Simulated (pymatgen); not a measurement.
# X-ray powder lines of FeGe

FeGe is cubic, space group P2₁3 (No. 198). The X-ray powder pattern was calculated from the crystal structure from 10° to 80° for Cu Kα radiation (1.5418 Å) (kinematic theory, neutral, spherical atoms, the atoms at rest). Lines under 1 % of the strongest are left out.

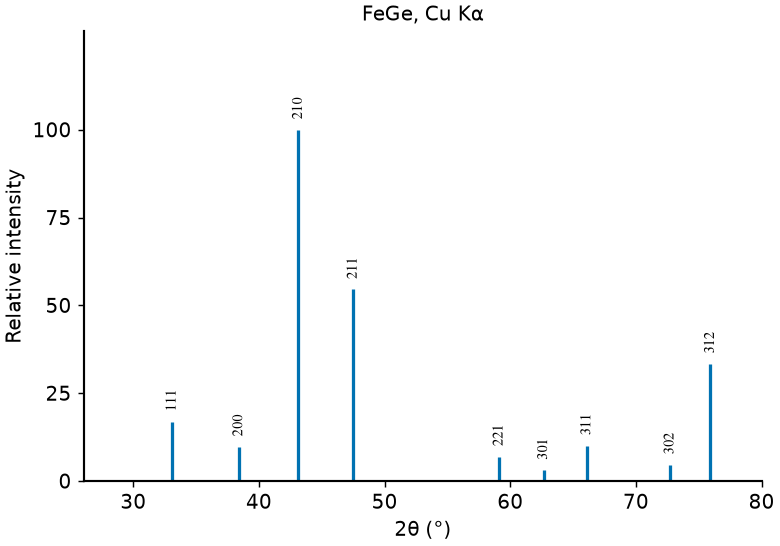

## Questions

1. What d belongs to the highest line, at 2θ = 43.14°?
2. The line at 75.93° is (312). How long is the edge of the cubic cell?
3. Where would the line at 75.93° stand with Co Kα radiation (1.79026 Å)?

## Answers

1. d = λ / (2 sin θ) = 1.5418 / (2 × sin 21.570°) = 2.097 Å; the planes are (210).
2. a = d√14 = 1.253 × 3.742 = 4.69 Å.
3. The spacing stays at 1.253 Å, so sin θ = 1.79026 / (2 × 1.253) = 0.7144 and 2θ = 91.2°.

Cost of the run (pymatgen, X-ray powder pattern, FeGe): 1.6 s of wall time on 1 thread of Arm Neoverse V1, shared host.
